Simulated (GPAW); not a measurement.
# Band structure of LiCNO

LiCNO, trigonal, space group R3m (No. 160), a = 3.288 Å and c = 14.286 Å. The plot shows bands taken from an LDA calculation by GPAW (a plane-wave cutoff of 600 eV). Dots are the computed points. Zero is the top of the valence band.

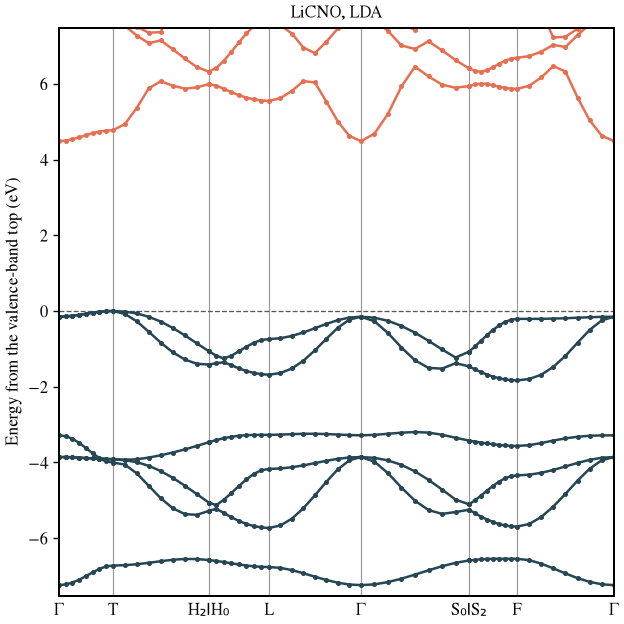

On the lines shown, the highest filled state is at T, the lowest empty one at Γ. That makes an indirect gap of 4.49 eV. Vertical transitions start at 4.64 eV, at Γ. The top valence bands (2 of them) reach down to −1.8 eV. A gap of 1.4 eV parts them from the next set. Gaps from LDA tend to fall short of measured ones, often by a third or more. Whether LiCNO takes this structure at room conditions isn't tested here.

| point | highest filled (eV) | lowest empty (eV) | difference (eV) |
| --- | --- | --- | --- |
| Γ | −0.15 | 4.49 | 4.64 |
| T | 0.00 | 4.77 | 4.77 |
| H₂ | −1.06 | 5.99 | 7.05 |
| H₀ | −1.06 | 5.99 | 7.05 |
| L | −0.74 | 5.55 | 6.29 |
| S₀ | −1.07 | 5.94 | 7.01 |
| S₂ | −1.07 | 5.94 | 7.01 |
| F | −0.21 | 5.87 | 6.07 |

Wall times in the study that this comes from, which may hold more runs than are used here (GPAW, LDA, LiCNO, 4 atoms, cutoff 600 eV), all on 4 MPI ranks of Arm Neoverse V1, shared host:

| run | k-mesh | wall time |
| --- | --- | --- |
| SCF | 8×8×8 | 18 s |
| bands | – | 12 s |

Each time is that of one step. Some steps read the files of earlier runs, which need not all be listed here.
